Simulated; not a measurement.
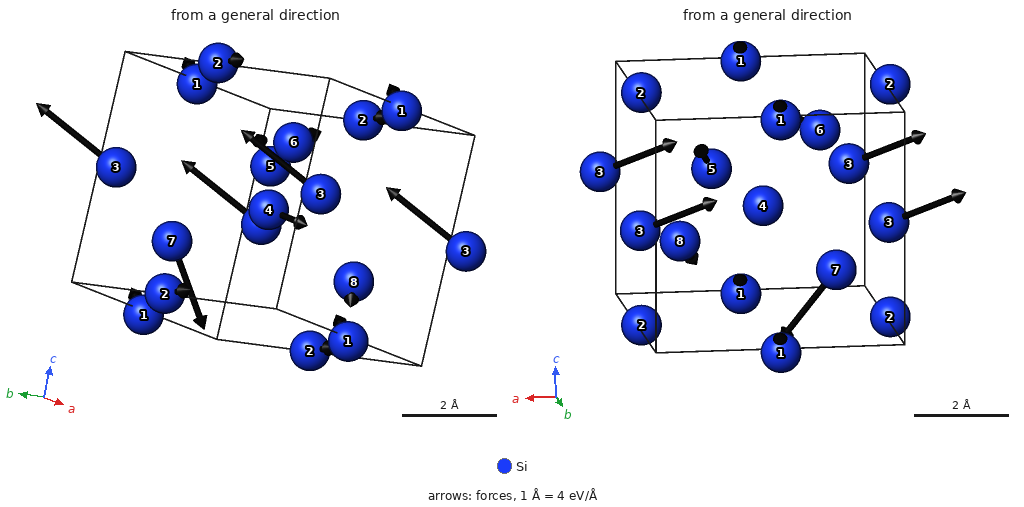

View from two general directions, drawn as a spheres-only model. Thin lines show the simulation cell, with boundary atoms drawn in all their periodic places. The arrows are the computed forces on the atoms.

System: Si. Level of theory and settings: DFT r2SCAN, scalar-relativistic, plane waves, PAW, plane waves to 500 eV, 6×6×6 k-mesh, Gaussian smearing of 0.05 eV, no spin polarisation.

Could this be the end point of a relaxation?

No. The atoms still feel forces of up to about 7.2 eV/Å, far above a usual threshold of 0.01 to 0.03 eV/Å.

The model was built from a measured structure from the Crystallography Open Database. The cell was then strained or its atoms displaced on purpose. It was run through an electronic-structure code as a DFT input.

Run time: the r2SCAN single point behind this (8 atoms in its input) took 44 s (wall time) on 2 threads of Arm Neoverse V1, with a peak memory of 0.86 GiB. The host was shared, so the time is rough. The program was a development build.
